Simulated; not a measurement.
## CsH (Pm-3m): vibrational entropy S against temperature, fitted and tested on a withheld row

System: CsH (Pm-3m), 1 Cs and 1 H in the cell. Cell as run: a = 3.639, b = 3.639, c = 3.639 Å, angles 90.0, 90.0, 90.0°, 2 atoms. From the study “CsH (Pm-3m): from the cell to its phonons”.

Method: DFT LDA, scalar-relativistic, plane waves, PAW. Settings shared by all rows: cutoff 420 eV, 8×8×8 k-mesh, 4×4×4 q-mesh, fixed occupations. Without the field, the optical modes at Γ form one degenerate level at 416 cm⁻¹. With the macroscopic field of the longitudinal modes the top of the zone-centre spectrum lies at 709 cm⁻¹, against 416 cm⁻¹ without it. Spin-orbit coupling is left out, which can matter for the heavy elements here. These are harmonic frequencies at zero temperature: anharmonic shifts, linewidths and thermal expansion are left out.

Harmonic thermodynamic functions per atom, from the density of states. Interpolated from a 4×4×4 q mesh.

Results; the value marked ? is withheld:

```
temperature (K)  vibrational entropy S (J/mol-atom/K)
              0                                  0.00
             50                                  7.76
            100                                 15.27
            200                                 25.00
            300                                 32.41
            400                                 38.41
            500                                 43.38
            600                                 47.59
            700                                 51.22
            800                                 54.41
            900                                 57.25
           1000                                     ?
```

**Question.** Choose a law, fit it, and give the withheld vibrational entropy S (temperature = 1000 K).

**Law.** At high temperature the harmonic entropy is S = 3R [ln(T/θ₀) + 1] + b/T², with kθ₀ the geometric mean of ħω, so S − 3R ln T is a straight line in 1/T² (3R = 24.943 J/(mol K), T in K). Only rows from 300 K up are used. In symbols, S − 3R ln T = c0 + c1 (10⁴/T²), with vibrational entropy S in J/mol-atom/K.

**Fit.** Least squares on 7 rows: the means are 0.0413953 for 10⁴/T² and -111.635 for S − 3R ln T; the sums about the means are Sxx = 0.00744136 and Sxy = 0.193156. So c1 = Sxy/Sxx = 25.9571 and c0 = -111.635 − c1 × 0.0413953 = -112.709.

```
temperature (K)    10⁴/T²  S − 3R ln T  computed     fit  computed − fit
            300   0.11111    -109.8617     32.41  32.447          -0.037
            400    0.0625    -111.0375     38.41  38.361           0.049
            500      0.04    -111.6335     43.38  43.343           0.037
            600  0.027778    -111.9712     47.59  47.573           0.017
            700  0.020408    -112.1862     51.22  51.227          -0.007
            800  0.015625    -112.3269     54.41  54.434          -0.024
            900  0.012346    -112.4249     57.25  57.286          -0.036
```

The intercept is 3R (1 − ln θ₀), so θ₀ = exp(1 − c0/3R) = 249 K, or 173 cm⁻¹.

**Prediction.** At temperature = 1000 K, 10⁴/T² = 0.01, the fit gives S − 3R ln T = -112.4494, so the law predicts 59.853 J/mol-atom/K. The computed value is 59.81 J/mol-atom/K, 0.043 below the prediction (0.1 % of it). The row lies beyond the fitted rows, so this is an extrapolation.

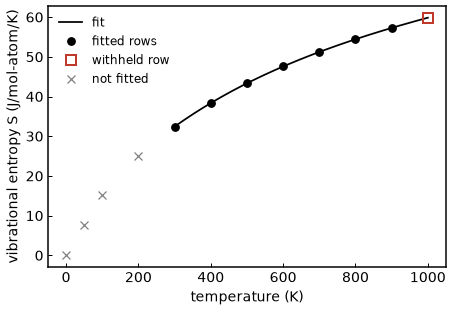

The rows, the fitted law and the withheld row.

Run time: 37 s on 4 threads of Intel Xeon 6975P-C (Granite Rapids), shared host (DFPT phonons, LDA, CsH, 2 atoms, k-mesh 8×8×8, cutoff 420 eV, q-mesh 4×4×4).

[Logs are printed without paths, hosts, clocks, repeated set-up lines and the standing remarks that a program may print on its own settings, such as how far it seeks lower states.]

[Hosts, paths, dates, database ids (printed as entryN), source tags and the programs' standing remarks are cut or masked in the printed files.]
